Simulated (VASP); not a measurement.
# Band-edge properties of PbSe, part 5 of 6

Aim: the gap of PbSe, the masses at its band edges and their response to strain. The start is a cell from a database of measured crystal structures.

VASP 6.6.1, plane waves and PAW; the level of theory is named at each step.

So far, least gap on mesh and path (eV): step 3 (bands on a dense mesh, PBE) 0.291; step 5 (bands with spin-orbit coupling, PBE, spin-orbit coupling) 0.0958; step 8 (bands on the mesh of the strain series, PBE) 0.291; step 10 (bands of the strained cell, strain hydrostatic -0.5 %, PBE) 0.240.

## (12) Bands of the strained cell, strain hydrostatic 0.5 %

Level of this step: PBE; plane waves and PAW (Pb_d, Se) (VASP).

INCAR reads:

```
SYSTEM = PbSe
PREC = Accurate
ENCUT = 400
EDIFF = 1E-06
NELM = 100
ISMEAR = 0
SIGMA = 0.02
LREAL = .FALSE.
ALGO = Normal
GGA = PE
NBANDS = 22
LORBIT = 11
LWAVE = .FALSE.
LCHARG = .FALSE.
KPAR = 4
ISIF = 2
```

POSCAR reads:

```
PbSe
1.0
    0.0000000000      3.0759532500      3.0759532500
    3.0759532500      0.0000000000      3.0759532500
    3.0759532500      3.0759532500      0.0000000000
Pb Se
1 1
Direct
    0.0000000000      0.0000000000      0.0000000000
    0.5000000000      0.5000000000      0.5000000000
```

KPOINTS reads:

```
Automatic mesh
0
Gamma
8 8 8
0 0 0
```

KPOINTS_OPT reads:

```
Line mode
16
Line-mode
Reciprocal
  0.00000000   0.00000000   0.00000000 GAMMA
  0.50000000   0.00000000   0.50000000 X

  0.50000000   0.00000000   0.50000000 X
  0.50000000   0.25000000   0.75000000 W

  0.50000000   0.25000000   0.75000000 W
  0.37500000   0.37500000   0.75000000 K

  0.37500000   0.37500000   0.75000000 K
  0.00000000   0.00000000   0.00000000 GAMMA

  0.00000000   0.00000000   0.00000000 GAMMA
  0.50000000   0.50000000   0.50000000 L

  0.50000000   0.50000000   0.50000000 L
  0.62500000   0.25000000   0.62500000 U

  0.62500000   0.25000000   0.62500000 U
  0.50000000   0.25000000   0.75000000 W

  0.50000000   0.25000000   0.75000000 W
  0.50000000   0.50000000   0.50000000 L

  0.50000000   0.50000000   0.50000000 L
  0.37500000   0.37500000   0.75000000 K

  0.62500000   0.25000000   0.62500000 U
  0.50000000   0.00000000   0.50000000 X
```

Potentials, in the order of the species: Pb_d and Se (PBE family, release 64).

Run with:

```
$ mpirun -np 4 vasp_std
```

The program printed:

```text
[... set-up lines as in an earlier step ...]
 entering main loop
       N       E                     dE             d eps       ncg     rms          rms(c)
DAV:   1     0.159487425656E+03    0.15949E+03   -0.76831E+03  1294   0.763E+02
DAV:   2     0.402057727780E+01   -0.15547E+03   -0.14670E+03  1362   0.245E+02
DAV:   3    -0.816831028516E+01   -0.12189E+02   -0.12100E+02  1562   0.746E+01
DAV:   4    -0.847614156822E+01   -0.30783E+00   -0.30765E+00  1510   0.125E+01
[...]
DAV:  10    -0.818920162549E+01   -0.53123E-04   -0.26224E-04  1468   0.716E-02    0.206E-02
DAV:  11    -0.818921521350E+01   -0.13588E-04   -0.53653E-05  1564   0.559E-02    0.133E-02
DAV:  12    -0.818921491909E+01    0.29441E-06   -0.26617E-06  1590   0.969E-03
   1 F= -.81892149E+01 E0= -.81892149E+01  d E =-.284359E-34
 Start KPOINTS_OPT (optional k-point list driver)
k-point batch [1-29\160]
       N       E                     dE             ncg
DAV:   1     0.117832622257E+04   -0.11397E+05     1292
DAV:   2    -0.335503053167E+04   -0.45334E+04     1384
DAV:   3    -0.369480495242E+04   -0.33977E+03     1612
DAV:   4    -0.370302009660E+04   -0.82151E+01     1516
DAV:   5    -0.370332366542E+04   -0.30357E+00     1828
DAV:   6    -0.370333473955E+04   -0.11074E-01     1722
DAV:   7    -0.370333495954E+04   -0.21999E-03     1848
DAV:   8    -0.370333496116E+04   -0.16195E-05     1324
DAV:   9    -0.370333496136E+04   -0.20299E-06     1122
[...]
k-point batch [146-160\160]
       N       E                     dE             ncg
DAV:   1     0.826136480334E+04   -0.86032E+04      684
DAV:   2     0.606332275363E+04   -0.21980E+04      706
DAV:   3     0.588973396191E+04   -0.17359E+03      850
DAV:   4     0.588565333499E+04   -0.40806E+01      826
DAV:   5     0.588550952905E+04   -0.14381E+00      944
DAV:   6     0.588550618873E+04   -0.33403E-02      888
DAV:   7     0.588550615834E+04   -0.30393E-04      958
DAV:   8     0.588550615800E+04   -0.34362E-06      682
```

Elapsed: 56 s, on 4 MPI ranks of AMD EPYC 7R43, shared host; peak memory 0.59 GiB; 3.6 min of CPU time.

OUTCAR, selected parts (step 12):

```text
  Total        0.5613675      0.5613675      0.5613675     -0.0000000      0.0000000      0.0000000
  in kB       15.4521413     15.4521413     15.4521413     -0.0000000      0.0000000      0.0000000
  external PRESSURE =      15.4521413 kB  Pullay stress =       0.0000000 kB

  FREE ENERGIE OF THE ION-ELECTRON SYSTEM (eV)
  ---------------------------------------------------
  free  energy   TOTEN  =        -8.1892149191 eV

  energy  without entropy=       -8.1892149191  energy(sigma->0) =       -8.18921492

[... 3 parts as in an earlier step ...]

[... 1 further part left out ...]
[key lines of the parts left out:]
E-fermi :   5.0461
```

Electronic bands along the path, in eV, zero at the valence-band top; v1 is the highest filled band, c1 the lowest empty one:

```tsv
point	v4	v3	v2	v1	c1	c2	c3	c4
Γ	-6.32	-1.80	-1.80	-1.80	4.69	4.69	4.69	6.56
X	-7.35	-4.85	-3.13	-3.13	3.77	5.57	5.57	6.00
W	-7.95	-4.11	-4.11	-0.75	1.91	4.95	4.95	7.71
K	-7.97	-4.45	-2.63	-2.32	3.40	4.00	5.41	5.85
Γ	-6.32	-1.80	-1.80	-1.80	4.69	4.69	4.69	6.56
L	-8.71	-1.40	-1.40	0.00	0.34	1.74	1.74	8.54
U	-7.97	-4.45	-2.63	-2.32	3.40	4.00	5.41	5.85
W	-7.95	-4.11	-4.11	-0.75	1.91	4.95	4.95	7.71
L	-8.71	-1.40	-1.40	0.00	0.34	1.74	1.74	8.54
K	-7.97	-4.45	-2.63	-2.32	3.40	4.00	5.41	5.85
jump to U	-7.97	-4.45	-2.63	-2.32	3.40	4.00	5.41	5.85
X	-7.35	-4.85	-3.13	-3.13	3.77	5.57	5.57	6.00
```

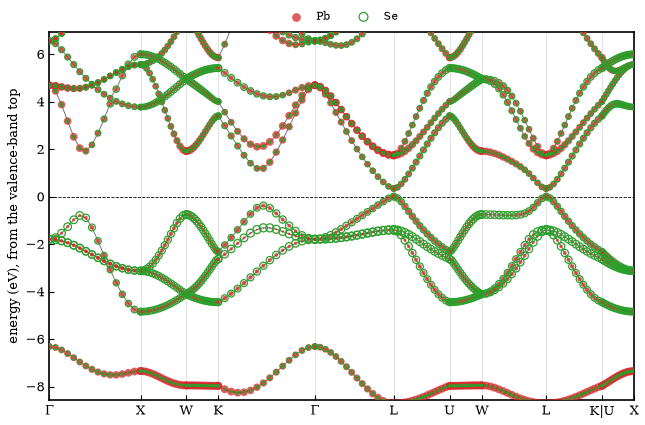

Electronic bands along the path; dots are coloured as in the legend, and their area grows with the weight.

Between step 8 and this run (strain hydrostatic 0.5 %) the value for the least gap on mesh and path moves from 0.291 eV to 0.340 eV.

## (13) Strained cell, atoms relaxed, strain along x -0.5 %

Changes to INCAR since step 12:

```diff
@@ -10,3 +10,3 @@
 GGA = PE
-NBANDS = 22
+NBANDS = 16
 LORBIT = 11
@@ -15,2 +15,5 @@
 KPAR = 4
+IBRION = 2
+NSW = 30
 ISIF = 2
+EDIFFG = -0.003
```

POSCAR reads:

```
PbSe
1.0
    0.0000000000      3.0606500000      3.0606500000
    3.0453467500      0.0000000000      3.0606500000
    3.0453467500      3.0606500000      0.0000000000
Pb Se
1 1
Direct
    0.0000000000      0.0000000000      0.0000000000
    0.5000000000      0.5000000000      0.5000000000
```

KPOINTS is that of step 12.

Run with:

```
$ mpirun -np 4 vasp_std
```

The program printed:

```text
[... set-up lines as in an earlier step ...]
 entering main loop
       N       E                     dE             d eps       ncg     rms          rms(c)
DAV:   1     0.142687656960E+03    0.14269E+03   -0.83915E+03  1896   0.105E+03
DAV:   2     0.107270921973E+01   -0.14161E+03   -0.13756E+03  2104   0.296E+02
DAV:   3    -0.827341839757E+01   -0.93461E+01   -0.93238E+01  2440   0.819E+01
DAV:   4    -0.845067173748E+01   -0.17725E+00   -0.17723E+00  2344   0.138E+01
[...]
DAV:  10    -0.817318404678E+01   -0.69606E-04   -0.21712E-04  2360   0.898E-02    0.176E-02
DAV:  11    -0.817319106342E+01   -0.70166E-05   -0.52317E-05  2552   0.772E-02    0.780E-03
DAV:  12    -0.817319111708E+01   -0.53661E-07   -0.28302E-06  2384   0.125E-02
   1 F= -.81731911E+01 E0= -.81731911E+01  d E =-.817319E+01
[...]
reached required accuracy - stopping structural energy minimisation
```

The job ended after 17 s (4 MPI ranks; peak memory 0.53 GiB; 63 s of CPU time).

Parts of OUTCAR (step 13):

```text
  Total        1.1113720      0.8740635      0.8740635      0.0000000      0.0000000      0.0000000
  in kB       31.2087182     24.5447995     24.5447995      0.0000000      0.0000000      0.0000000
  external PRESSURE =      26.7661057 kB  Pullay stress =       0.0000000 kB

 POSITION                                       TOTAL-FORCE (eV/Angst)
 -----------------------------------------------------------------------------------
      0.00000      0.00000      0.00000         0.000000      0.000000     -0.000000
      3.04535      3.06065      3.06065         0.000000     -0.000000      0.000000
 -----------------------------------------------------------------------------------
    total drift:                               -0.000000      0.000000      0.000000

  FREE ENERGIE OF THE ION-ELECTRON SYSTEM (eV)
  ---------------------------------------------------
  free  energy   TOTEN  =        -8.1731911171 eV

  energy  without entropy=       -8.1731911171  energy(sigma->0) =       -8.17319112

[... 1 part as in an earlier step ...]

[... 3 further parts left out ...]
[key lines of the parts left out:]
E-fermi :   5.2371
```

The run keeps the 16 symmetry operations of its start, so it cannot find a distortion of lower symmetry.

The forces vanish from the start, and no atom moves.

## (14) Bands of the strained cell, strain along x -0.5 %

Changes to INCAR since step 13:

```diff
@@ -10,3 +10,3 @@
 GGA = PE
-NBANDS = 16
+NBANDS = 22
 LORBIT = 11
@@ -15,5 +15,2 @@
 KPAR = 4
-IBRION = 2
-NSW = 30
 ISIF = 2
-EDIFFG = -0.003
```

POSCAR is that of step 13.

KPOINTS is that of step 13.

KPOINTS_OPT reads:

```
Line mode
16
Line-mode
Reciprocal
  0.00000000   0.00000000   0.00000000 GAMMA
  0.50000000   0.00000000   0.50000000 X

  0.50000000   0.00000000   0.50000000 X
  0.75251888   0.25251888   0.50000000 Y

  0.75251888   0.25251888   0.50000000 Y
  0.75251888   0.37625944   0.37625944 S

  0.75251888   0.37625944   0.37625944 S
  0.00000000   0.00000000   0.00000000 GAMMA

  0.00000000   0.00000000   0.00000000 GAMMA
  0.00000000  -0.50000000  -0.50000000 Z

  0.00000000  -0.50000000  -0.50000000 Z
  0.24748112  -0.37625944  -0.37625944 S1

  0.24748112  -0.37625944  -0.37625944 S1
  0.50000000   0.00000000   0.00000000 N

  0.50000000   0.00000000   0.00000000 N
  0.50000000  -0.25000000   0.25000000 P

  0.50000000  -0.25000000   0.25000000 P
  0.24748112  -0.50000000  -0.25251888 Y1

  0.24748112  -0.50000000  -0.25251888 Y1
  0.00000000  -0.50000000  -0.50000000 Z

  0.50000000   0.00000000   0.50000000 X
  0.50000000  -0.25000000   0.25000000 P
```

Run with:

```
$ mpirun -np 4 vasp_std
```

The program printed:

```text
[... set-up lines as in an earlier step ...]
 entering main loop
       N       E                     dE             d eps       ncg     rms          rms(c)
DAV:   1     0.157746828634E+03    0.15775E+03   -0.78184E+03  2650   0.768E+02
DAV:   2     0.373391528439E+01   -0.15401E+03   -0.14554E+03  2796   0.250E+02
DAV:   3    -0.815818303930E+01   -0.11892E+02   -0.11810E+02  3174   0.742E+01
DAV:   4    -0.844701301291E+01   -0.28883E+00   -0.28867E+00  3086   0.121E+01
[...]
DAV:  10    -0.817317857525E+01   -0.46988E-04   -0.23516E-04  3064   0.683E-02    0.201E-02
DAV:  11    -0.817319156309E+01   -0.12988E-04   -0.53652E-05  3120   0.575E-02    0.138E-02
DAV:  12    -0.817319121156E+01    0.35153E-06   -0.28673E-06  3312   0.930E-03
   1 F= -.81731912E+01 E0= -.81731912E+01  d E =-.324882E-23
 Start KPOINTS_OPT (optional k-point list driver)
k-point batch [1-59\176]
       N       E                     dE             ncg
DAV:   1     0.238676016083E+04   -0.26443E+05     2644
DAV:   2    -0.661856920296E+04   -0.90053E+04     2784
DAV:   3    -0.728938887125E+04   -0.67082E+03     3256
DAV:   4    -0.730536221900E+04   -0.15973E+02     3084
DAV:   5    -0.730596391651E+04   -0.60170E+00     3660
DAV:   6    -0.730598517747E+04   -0.21261E-01     3466
DAV:   7    -0.730598547764E+04   -0.30017E-03     3768
DAV:   8    -0.730598548184E+04   -0.42031E-05     2522
DAV:   9    -0.730598548224E+04   -0.39947E-06     2246
[...]
k-point batch [119-176\176]
       N       E                     dE             ncg
DAV:   1     0.291289987692E+04   -0.33456E+05     2580
DAV:   2    -0.595665576350E+04   -0.88696E+04     2696
DAV:   3    -0.666540509642E+04   -0.70875E+03     3230
DAV:   4    -0.668290631655E+04   -0.17501E+02     3114
DAV:   5    -0.668350776916E+04   -0.60145E+00     3634
DAV:   6    -0.668352753178E+04   -0.19763E-01     3414
DAV:   7    -0.668352793151E+04   -0.39973E-03     3702
DAV:   8    -0.668352793397E+04   -0.24680E-05     2670
DAV:   9    -0.668352793433E+04   -0.35122E-06     2180
```

It took 52 s on 4 MPI ranks; peak memory 0.75 GiB.

From OUTCAR (step 14):

```text
  Total        1.1101469      0.8729007      0.8729007     -0.0000000      0.0000000     -0.0000000
  in kB       31.1743185     24.5121478     24.5121478     -0.0000000      0.0000000     -0.0000000
  external PRESSURE =      26.7328713 kB  Pullay stress =       0.0000000 kB

 POSITION                                       TOTAL-FORCE (eV/Angst)
 -----------------------------------------------------------------------------------
      0.00000      0.00000      0.00000         0.000000      0.000000     -0.000000
      3.04535      3.06065      3.06065         0.000000      0.000000      0.000000
 -----------------------------------------------------------------------------------
    total drift:                               -0.000000      0.000000      0.000000

  FREE ENERGIE OF THE ION-ELECTRON SYSTEM (eV)
  ---------------------------------------------------
  free  energy   TOTEN  =        -8.1731912116 eV

  energy  without entropy=       -8.1731912116  energy(sigma->0) =       -8.17319121

[... 1 part as in an earlier step ...]

[... 2 further parts left out ...]
[key lines of the parts left out:]
E-fermi :   5.2711
```

The run ends at a pressure of 2.67 GPa.

## (15) Strained cell, atoms relaxed, strain along x 0.5 %

Changes to INCAR since step 14:

```diff
@@ -10,3 +10,3 @@
 GGA = PE
-NBANDS = 22
+NBANDS = 16
 LORBIT = 11
@@ -15,2 +15,5 @@
 KPAR = 4
+IBRION = 2
+NSW = 30
 ISIF = 2
+EDIFFG = -0.003
```

POSCAR reads:

```
PbSe
1.0
    0.0000000000      3.0606500000      3.0606500000
    3.0759532500      0.0000000000      3.0606500000
    3.0759532500      3.0606500000      0.0000000000
Pb Se
1 1
Direct
    0.0000000000      0.0000000000      0.0000000000
    0.5000000000      0.5000000000      0.5000000000
```

KPOINTS is that of step 14.

Run with:

```
$ mpirun -np 4 vasp_std
```

The program printed:

```text
[... set-up lines as in an earlier step ...]
 entering main loop
       N       E                     dE             d eps       ncg     rms          rms(c)
DAV:   1     0.142412062992E+03    0.14241E+03   -0.83263E+03  1904   0.104E+03
DAV:   2     0.111344606254E+01   -0.14130E+03   -0.13732E+03  2096   0.295E+02
DAV:   3    -0.828280868178E+01   -0.93963E+01   -0.93411E+01  2424   0.822E+01
DAV:   4    -0.846682051576E+01   -0.18401E+00   -0.18397E+00  2352   0.139E+01
[...]
DAV:  10    -0.818201089831E+01   -0.70081E-04   -0.21689E-04  2344   0.893E-02    0.177E-02
DAV:  11    -0.818201778314E+01   -0.68848E-05   -0.53420E-05  2608   0.770E-02    0.768E-03
DAV:  12    -0.818201785077E+01   -0.67629E-07   -0.29197E-06  2328   0.128E-02
   1 F= -.81820179E+01 E0= -.81820179E+01  d E =-.818202E+01
[...]
reached required accuracy - stopping structural energy minimisation
```

Run time: 8.6 s. Hardware: 4 MPI ranks; peak memory 0.59 GiB; 30 s of CPU time.

Parts of OUTCAR (step 15):

```text
  Total        0.6069550      0.8310996      0.8310996      0.0000000      0.0000000     -0.0000000
  in kB       16.8744652     23.1060966     23.1060966      0.0000000      0.0000000     -0.0000000
  external PRESSURE =      21.0288861 kB  Pullay stress =       0.0000000 kB

 POSITION                                       TOTAL-FORCE (eV/Angst)
 -----------------------------------------------------------------------------------
      0.00000      0.00000      0.00000         0.000000      0.000000     -0.000000
      3.07595      3.06065      3.06065         0.000000     -0.000000      0.000000
 -----------------------------------------------------------------------------------
    total drift:                               -0.000000      0.000000      0.000000

  FREE ENERGIE OF THE ION-ELECTRON SYSTEM (eV)
  ---------------------------------------------------
  free  energy   TOTEN  =        -8.1820178508 eV

  energy  without entropy=       -8.1820178508  energy(sigma->0) =       -8.18201785

[... 2 parts as in an earlier step ...]

[... 2 further parts left out ...]
[key lines of the parts left out:]
E-fermi :   5.1152
```

The forces vanish from the start, and no atom moves.

(Continued in part 6 of 6.)

[Lines on the potential files, build, host, timing and source positions are cut from VASP's logs without a mark.]

[Logs are printed without paths, hosts, clocks, repeated set-up lines and the standing remarks that a program may print on its own settings, such as how far it seeks lower states.]

[Hosts, paths, dates, database ids (printed as entryN), source tags and the programs' standing remarks are cut or masked in the printed files.]

[In band tables of VASP the shares of atoms and orbitals are scaled to a sum of 1 inside the atoms' spheres.]
